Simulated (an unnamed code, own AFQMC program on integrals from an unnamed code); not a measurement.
# B2H (doublet): quantum Monte Carlo beside coupled cluster at distance B1–B2 = 1.523 Å, 6-31G

Aim: compute B2H (doublet) with auxiliary-field quantum Monte Carlo on the same integrals as coupled cluster, and set the energies side by side.

Method: 6-31G, frozen cores; program: unnamed code, Gaussian basis, and an in-house AFQMC program on its integrals; all values are calculated.

Plan: Full CI; PBE (unrestricted); r2SCAN (unrestricted); PBE0 (unrestricted); B3LYP (unrestricted); wB97M-V (unrestricted); B2PLYP (unrestricted); CCSD(T) on UHF; Full CI; Full CI (quartet); CCSDT(Q) on UHF; CCSDTQ on UHF; Phaseless AFQMC, CISD trial on UHF; Phaseless AFQMC, single-determinant trial on UHF; Free-projection AFQMC, CISD trial on UHF; CCSD(T) on ROHF; Full CI in the symmetry of the determinant; Full CI; CCSDT(Q) on ROHF; CCSDTQ on ROHF; Phaseless AFQMC, CISD trial on ROHF; Phaseless AFQMC, single-determinant trial on ROHF; Free-projection AFQMC, CISD trial on ROHF.

3 further runs of the same task are left out: 3 that didn't finish.

## 1. The system

The geometry derives from a PBE0/def2-TZVP stationary point (not a proven minimum). One bond is set to the value named and the two fragments are kept rigid.

3 atoms, charge 0, spin multiplicity 2.

Atoms are counted from 1 here; the program's logs count them from 0.

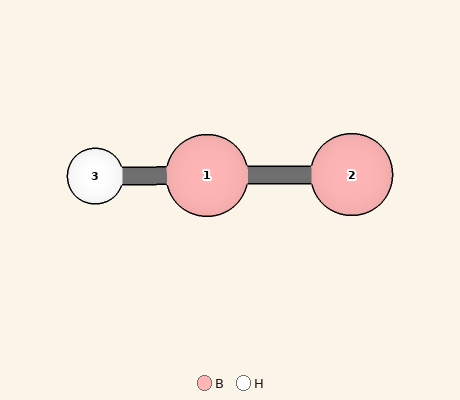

The structure; boron pink, hydrogen white; atoms are numbered from 1 in the order of the file.

## 2. Full CI

in.yaml reads:

```yaml
crystal:
  periodic: [false, false, false]
  atoms:
    - {symbol: B, position_ang: [0.000000, 0.000000, 0.115089]}
    - {symbol: B, position_ang: [0.000000, 0.000000, -1.407623]}
    - {symbol: H, position_ang: [0.000000, 0.000000, 1.292533]}
basis:
  gaussian: {orbitals: 6-31G}
magnetization: {spin_polarized: false, initial_magnetization: 1}
correlation: {method: fci, electrons: outside_noble_gas}
```

Launch:

```sh
> dft run in.yaml --threads 1 --pin off --events-out ev --progress --plain --max-ram 16896MiB --backend cuda --devices 0, --max-vram 18GiB
```

What it wrote, cut to the lines that bear on the results:

```text
Functional definition: HF
  name "HF"
  cite "Fock, Z. Phys. 61, 126 (1930) doi:10.1007/BF01340294"
  parent pbe
[...]
436 factors; integrals over basis functions are off by at most 1.5e-7 eV
[...]
mean field -1352.57991334 eV, -49.7063950037 hartree, gradient 2.0e-6 eV, S^2 0.750000; 7 other end points of the search recorded, 0 dependent functions left out
[...]
determinant -1352.57991334 eV, -49.7063950037 hartree, with singles and doubles -1355.44299224 eV, -49.8116112125 hartree
determinant -1352.12513406 eV, -49.6896821733 hartree, with singles and doubles -1354.84278763 eV, -49.7895540999 hartree
determinant -1350.61639367 eV, -49.6342369868 hartree, with singles and doubles -1354.11589901 eV, -49.7628414358 hartree
unrestricted determinant -1353.57913614 eV, -49.7431157644 hartree, S^2 1.7521
2 core orbitals not correlated: weight in the atoms' cores, before any rotation towards them, 1.000 or more for the frozen orbitals, at most 0.000 for the correlated occupied ones
reference -1352.57991334 eV, -49.7063950037 hartree; 4, 3 occupied and 14, 15 virtual orbitals, 436 factors
state -1355.67214845 eV, -49.8200325481 hartree
Total energy: -1355.67214845 eV, -49.8200325481 hartree
```

Wall time 19 s (1 × NVIDIA H100 80GB HBM3 with 1 thread of AMD EPYC 7R13 (Zen 3), shared host); peak host memory 1.5 GiB.

From the report: 622,720 determinants, symmetry A2.

## 3. PBE (unrestricted)

Changes to in.yaml since step 2:

```diff
@@ -8,3 +8,4 @@
   gaussian: {orbitals: 6-31G}
-magnetization: {spin_polarized: false, initial_magnetization: 1}
-correlation: {method: fci, electrons: outside_noble_gas}
+magnetization: {spin_polarized: true, initial_magnetization: 1}
+hamiltonian: {xc: {name: PBE}}
+output: {orbitals: {seedname: orbitals}}
```

Launch:

```sh
> dft run in.yaml --threads 1 --pin off --events-out ev --progress --plain --max-ram 5632MiB --backend cpu
```

What it wrote, cut to the lines that bear on the results:

```text
Functional definition: PBE
  name "PBE"
  cite "Perdew, Burke & Ernzerhof, Phys. Rev. Lett. 77, 3865 (1996) doi:10.1103/PhysRevLett.77.3865"
  parent pbe
[...]
284 factors; integrals over basis functions are off by at most 2.3e-4 eV
[...]
mean field -1359.80116627 eV, -49.9717711541 hartree, gradient 3.0e-6 eV, S^2 1.750341; 16 other end points of the search recorded, 0 dependent functions left out
reference -1359.80119260 eV, -49.9717721218 hartree; 6, 5 occupied and 14, 15 virtual orbitals, 284 factors
Total energy: -1359.80119260 eV, -49.9717721218 hartree
```

It took 2.4 s on 1 thread of AMD EPYC 7R13 (Zen 3), shared host; peak memory 1.5 GiB.

From the report: ⟨S²⟩ of the determinant 1.750 (pure doublet: 0.75). The determinant is far from a pure spin state, so its energy mixes those of several spin states (harmless only where they are near-degenerate, as at dissociation).

## 4. r2SCAN (unrestricted)

Changes to in.yaml since step 3:

```diff
@@ -9,3 +9,2 @@
 magnetization: {spin_polarized: true, initial_magnetization: 1}
-hamiltonian: {xc: {name: PBE}}
-output: {orbitals: {seedname: orbitals}}
+hamiltonian: {xc: {name: r2SCAN}}
```

Same command.

What it wrote, cut to the lines that bear on the results:

```text
Functional definition: r2SCAN
  name "r2SCAN"
  cite "Furness, Kaplan, Ning, Perdew & Sun, J. Phys. Chem. Lett. 11, 8208 (2020) doi:10.1021/acs.jpclett.0c02405"
  cite "Furness, Kaplan, Ning, Perdew & Sun, J. Phys. Chem. Lett. 11, 9248 (2020) doi:10.1021/acs.jpclett.0c03077"
  parent r2scan
[...]
284 factors; integrals over basis functions are off by at most 2.3e-4 eV
[...]
mean field -1361.38247475 eV, -50.0298831688 hartree, gradient 2.8e-6 eV, S^2 1.750802; 11 other end points of the search recorded, 0 dependent functions left out
reference -1361.38248147 eV, -50.0298834160 hartree; 6, 5 occupied and 14, 15 virtual orbitals, 284 factors
Total energy: -1361.38248147 eV, -50.0298834160 hartree
```

Wall time 2.4 s (1 thread of AMD EPYC 7R13 (Zen 3), shared host); peak memory 1.5 GiB.

From the report: ⟨S²⟩ of the determinant 1.751 (pure doublet: 0.75). The determinant is far from a pure spin state, so its energy mixes those of several spin states (harmless only where they are near-degenerate, as at dissociation).

## 5. PBE0 (unrestricted)

Changes to in.yaml since step 4:

```diff
@@ -9,2 +9,3 @@
 magnetization: {spin_polarized: true, initial_magnetization: 1}
-hamiltonian: {xc: {name: r2SCAN}}
+hamiltonian: {xc: {name: PBE0}}
+output: {orbitals: {seedname: orbitals}}
```

Same command.

What it wrote, cut to the lines that bear on the results:

```text
Functional definition: PBE0
  name "PBE0"
  cite "Adamo & Barone, J. Chem. Phys. 110, 6158 (1999) doi:10.1063/1.478522"
  cite "Perdew, Burke & Ernzerhof, Phys. Rev. Lett. 77, 3865 (1996) doi:10.1103/PhysRevLett.77.3865"
  parent pbe
[...]
284 factors; integrals over basis functions are off by at most 2.3e-4 eV
[...]
mean field -1360.14637398 eV, -49.9844573033 hartree, gradient 4.6e-6 eV, S^2 1.750552; 9 other end points of the search recorded, 0 dependent functions left out
reference -1360.14639349 eV, -49.9844580204 hartree; 6, 5 occupied and 14, 15 virtual orbitals, 284 factors
Total energy: -1360.14639349 eV, -49.9844580204 hartree
```

Wall time 1.3 s (1 thread of AMD EPYC 7R13 (Zen 3), shared host); peak memory 1.5 GiB.

From the report: ⟨S²⟩ of the determinant 1.751 (pure doublet: 0.75). The determinant is far from a pure spin state, so its energy mixes those of several spin states (harmless only where they are near-degenerate, as at dissociation).

## 6. B3LYP (unrestricted)

Changes to in.yaml since step 5:

```diff
@@ -9,3 +9,2 @@
 magnetization: {spin_polarized: true, initial_magnetization: 1}
-hamiltonian: {xc: {name: PBE0}}
-output: {orbitals: {seedname: orbitals}}
+hamiltonian: {xc: {name: B3LYP}}
```

The command is unchanged.

What it wrote, cut to the lines that bear on the results:

```text
Functional definition: B3LYP
  name "B3LYP"
  cite "Stephens, Devlin, Chabalowski & Frisch, J. Phys. Chem. 98, 11623 (1994) doi:10.1021/j100096a001"
  cite "Becke, Phys. Rev. A 38, 3098 (1988) doi:10.1103/PhysRevA.38.3098"
  cite "Lee, Yang & Parr, Phys. Rev. B 37, 785 (1988) doi:10.1103/PhysRevB.37.785"
  cite "Vosko, Wilk & Nusair, Can. J. Phys. 58, 1200 (1980) doi:10.1139/p80-159"
[...]
284 factors; integrals over basis functions are off by at most 2.3e-4 eV
[...]
mean field -1362.40434326 eV, -50.0674361440 hartree, gradient 2.8e-6 eV, S^2 1.750511; 14 other end points of the search recorded, 0 dependent functions left out
reference -1362.40452555 eV, -50.0674428429 hartree; 6, 5 occupied and 14, 15 virtual orbitals, 284 factors
Total energy: -1362.40452555 eV, -50.0674428429 hartree
```

Run time: 2.2 s. Hardware: 1 thread of AMD EPYC 7R13 (Zen 3), shared host; peak memory 1.5 GiB.

From the report: ⟨S²⟩ of the determinant 1.751 (pure doublet: 0.75). The determinant is far from a pure spin state, so its energy mixes those of several spin states (harmless only where they are near-degenerate, as at dissociation).

## 7. wB97M-V (unrestricted)

Changes to in.yaml since step 6:

```diff
@@ -9,2 +9,3 @@
 magnetization: {spin_polarized: true, initial_magnetization: 1}
-hamiltonian: {xc: {name: B3LYP}}
+hamiltonian: {xc: {name: wB97M-V}}
+output: {orbitals: {seedname: orbitals}}
```

The command is unchanged.

What it wrote, cut to the lines that bear on the results:

```text
Functional definition: wB97M-V
  name "wB97M-V"
  cite "Mardirossian & Head-Gordon, J. Chem. Phys. 144, 214110 (2016) doi:10.1063/1.4952647"
  cite "Becke, J. Chem. Phys. 107, 8554 (1997) doi:10.1063/1.475007"
  cite "Vydrov & Van Voorhis, J. Chem. Phys. 133, 244103 (2010) doi:10.1063/1.3521275"
  # Of w^i u^j: cxij and so on, Table III.
[...]
  gx(w, u) = 1 - cx + cx01*u + cx10*w
[...]
284 factors; integrals over basis functions are off by at most 2.3e-4 eV
91 factors; integrals over basis functions are off by at most 7.9e-6 eV
[...]
mean field -1361.08865057 eV, -50.0190853294 hartree, gradient 1.5e-5 eV, S^2 1.752141; 9 other end points of the search recorded, 0 dependent functions left out
reference -1361.08867533 eV, -50.0190862394 hartree; 6, 5 occupied and 14, 15 virtual orbitals, 284 factors
Total energy: -1361.08867533 eV, -50.0190862394 hartree
```

Wall time 4.6 s (1 thread of AMD EPYC 7R13 (Zen 3), shared host); peak memory 1.5 GiB.

From the report: ⟨S²⟩ of the determinant 1.752 (pure doublet: 0.75). The determinant is far from a pure spin state, so its energy mixes those of several spin states (harmless only where they are near-degenerate, as at dissociation).

## 8. B2PLYP (unrestricted)

Changes to in.yaml since step 7:

```diff
@@ -9,3 +9,3 @@
 magnetization: {spin_polarized: true, initial_magnetization: 1}
-hamiltonian: {xc: {name: wB97M-V}}
-output: {orbitals: {seedname: orbitals}}
+hamiltonian: {xc: {name: B2PLYP}}
+correlation: {electrons: outside_noble_gas}
```

Same command.

What it wrote, cut to the lines that bear on the results:

```text
Functional definition: B2PLYP
  name "B2PLYP"
  cite "Grimme, J. Chem. Phys. 124, 034108 (2006) doi:10.1063/1.2148954"
  cite "Becke, Phys. Rev. A 38, 3098 (1988) doi:10.1103/PhysRevA.38.3098"
  cite "Lee, Yang & Parr, Phys. Rev. B 37, 785 (1988) doi:10.1103/PhysRevB.37.785"
[...]
284 factors; integrals over basis functions are off by at most 2.3e-4 eV
[...]
mean field -1359.34703580 eV, -49.9550821673 hartree, gradient 1.4e-6 eV, S^2 1.750832; 13 other end points of the search recorded, 0 dependent functions left out
2 core orbitals not correlated: weight in the atoms' cores, before any rotation towards them, 1.000 or more for the frozen orbitals, at most 0.000 for the correlated occupied ones
reference -1359.34714894 eV, -49.9550863248 hartree; 4, 3 occupied and 14, 15 virtual orbitals, 284 factors
second order -2.38690030 eV of doubles, -0.00000000 eV of singles
Total energy: -1359.99161202 eV, -49.9787699061 hartree
```

Run time: 1.6 s. Hardware: 1 thread of AMD EPYC 7R13 (Zen 3), shared host; peak memory 1.5 GiB.

From the report: ⟨S²⟩ of the determinant 1.751 (pure doublet: 0.75). The determinant is far from a pure spin state, so its energy mixes those of several spin states (harmless only where they are near-degenerate, as at dissociation).

## 9. CCSD(T) on UHF

Changes to in.yaml since step 8:

```diff
@@ -9,3 +9,2 @@
 magnetization: {spin_polarized: true, initial_magnetization: 1}
-hamiltonian: {xc: {name: B2PLYP}}
-correlation: {electrons: outside_noble_gas}
+correlation: {method: ccsd_t, electrons: outside_noble_gas, hamiltonian_folder: ham}
```

Launch:

```sh
> dft run in.yaml --threads 1 --pin off --events-out ev --progress --plain --max-ram 16896MiB --backend cuda --devices 0, --max-vram 18GiB
```

What it wrote, cut to the lines that bear on the results:

```text
Functional definition: HF
  name "HF"
  cite "Fock, Z. Phys. 61, 126 (1930) doi:10.1007/BF01340294"
  parent pbe
[...]
284 factors; integrals over basis functions are off by at most 2.3e-4 eV
[...]
mean field -1353.57911357 eV, -49.7431149348 hartree, gradient 2.5e-6 eV, S^2 1.752107; 19 other end points of the search recorded, 0 dependent functions left out
determinant -1353.57911357 eV, -49.7431149348 hartree, with singles and doubles -1356.12499712 eV, -49.8366744296 hartree
[...]
reference -1353.57911357 eV, -49.7431149348 hartree; 4, 3 occupied and 14, 15 virtual orbitals, 284 factors
second order -1.71073651 eV of doubles, -0.00000000 eV of singles
cycle   1  -2.73515965 eV  change    1.2e-6 eV  update   2.5e-6
perturbative correction -0.34375541 eV, -0.0126327782 hartree
WARN: the results are in doubt because among natural orbitals full CI differs from the method by +1.162 eV
Total energy: -1356.65802863 eV, -49.8562629761 hartree
In doubt: among natural orbitals full CI differs from the method by +1.162 eV
```

Wall time 22 s (1 × NVIDIA H100 80GB HBM3 with 1 thread of AMD EPYC 7R13 (Zen 3), shared host); peak host memory 1.5 GiB.

From the report: ⟨S²⟩ of the determinant 1.752 (pure doublet: 0.75); correlation -3.0789 eV; T1 0.048; largest double amplitude 0.46. The determinant is far from a pure spin state, so its energy mixes those of several spin states (harmless only where they are near-degenerate, as at dissociation). Mind the lines of doubt at the end of the log.

This run also writes the integrals to the folder ham.

## 10. Full CI

in.yaml reads:

```yaml
hamiltonian:
  integrals:
    folder: ../ham
correlation: {method: fci}
```

Launched as before.

What it wrote:

```text
Functional definition: HF
  name "HF"
  cite "Fock, Z. Phys. 61, 126 (1930) doi:10.1007/BF01340294"
  parent pbe
  exchange = exact_x
  correlation = 0
reference -1353.57911357 eV, -49.7431149348 hartree; 4, 3 occupied and 14, 15 virtual orbitals, 284 factors
state -1356.91580456 eV, -49.8657360670 hartree
Total energy: -1356.91580456 eV, -49.8657360670 hartree
```

Run time: 14 s. Hardware: 1 × NVIDIA H100 80GB HBM3 with 1 thread of AMD EPYC 7R13 (Zen 3), shared host; peak host memory 1.5 GiB.

From the report: 622,720 determinants.

## 11. Full CI (quartet)

in.yaml reads:

```yaml
crystal:
  periodic: [false, false, false]
  atoms:
    - {symbol: B, position_ang: [0.000000, 0.000000, 0.115089]}
    - {symbol: B, position_ang: [0.000000, 0.000000, -1.407623]}
    - {symbol: H, position_ang: [0.000000, 0.000000, 1.292533]}
basis:
  gaussian: {orbitals: 6-31G}
magnetization: {spin_polarized: false, initial_magnetization: 3}
correlation: {method: fci, electrons: outside_noble_gas}
```

The command is unchanged.

What it wrote, cut to the lines that bear on the results:

```text
Functional definition: HF
  name "HF"
  cite "Fock, Z. Phys. 61, 126 (1930) doi:10.1007/BF01340294"
  parent pbe
[...]
437 factors; integrals over basis functions are off by at most 1.5e-7 eV
[...]
mean field -1354.51585850 eV, -49.7775396760 hartree, gradient 1.7e-6 eV, S^2 3.750000; 0 other end points of the search recorded, 0 dependent functions left out
[...]
2 core orbitals not correlated: weight in the atoms' cores, before any rotation towards them, 1.000 or more for the frozen orbitals, at most 0.000 for the correlated occupied ones
reference -1354.51585850 eV, -49.7775396760 hartree; 5, 2 occupied and 13, 16 virtual orbitals, 437 factors
state -1356.91628159 eV, -49.8657535974 hartree
Total energy: -1356.91628159 eV, -49.8657535974 hartree
```

Run time: 8.5 s. Hardware: 1 × NVIDIA H100 80GB HBM3 with 1 thread of AMD EPYC 7R13 (Zen 3), shared host; peak host memory 1.5 GiB.

From the report: 331,072 determinants, symmetry A2.

## 12. CCSDT(Q) on UHF

Changes to in.yaml since step 11:

```diff
@@ -8,3 +8,3 @@
   gaussian: {orbitals: 6-31G}
-magnetization: {spin_polarized: false, initial_magnetization: 3}
-correlation: {method: fci, electrons: outside_noble_gas}
+magnetization: {spin_polarized: true, initial_magnetization: 1}
+correlation: {method: ccsdt_q, electrons: outside_noble_gas}
```

The command is unchanged.

What it wrote, cut to the lines that bear on the results:

```text
Functional definition: HF
  name "HF"
  cite "Fock, Z. Phys. 61, 126 (1930) doi:10.1007/BF01340294"
  parent pbe
[...]
436 factors; integrals over basis functions are off by at most 1.5e-7 eV
[...]
mean field -1353.57913614 eV, -49.7431157644 hartree, gradient 2.4e-6 eV, S^2 1.752107; 19 other end points of the search recorded, 0 dependent functions left out
determinant -1353.57913614 eV, -49.7431157644 hartree, with singles and doubles -1356.12502572 eV, -49.8366754806 hartree
[...]
second order -1.71075200 eV of doubles, -0.00000000 eV of singles
cycle   1  -2.10416910 eV  change   -3.9e-1 eV  update   7.0e-2
[...]
perturbative correction -0.02956853 eV, -0.0010866233 hartree
the amplitudes ended above the screening CCSD energy; trying again from the screening CCSD amplitudes
[...]
cycle  10  -3.31255956 eV  change   -2.1e-8 eV  update   1.0e-7
WARN: the amplitudes ended 0.668 eV above the screening CCSD of this reference; a lower solution may exist
WARN: these amplitudes may be one of several solutions (largest doubles amplitude 0.92, level shift 0.00 eV)
Total energy: -1355.67615600 eV, -49.8201798227 hartree
```

It took 32 s on 1 × NVIDIA H100 80GB HBM3 with 1 thread of AMD EPYC 7R13 (Zen 3), shared host; peak host memory 1.5 GiB.

From the report: ⟨S²⟩ of the determinant 1.752 (pure doublet: 0.75); correlation -2.0970 eV; T1 0.035; largest double amplitude 0.92. The determinant is far from a pure spin state, so its energy mixes those of several spin states (harmless only where they are near-degenerate, as at dissociation). The report flags that the cluster equations may have other roots.

(Part 1 of 3 ends here.)
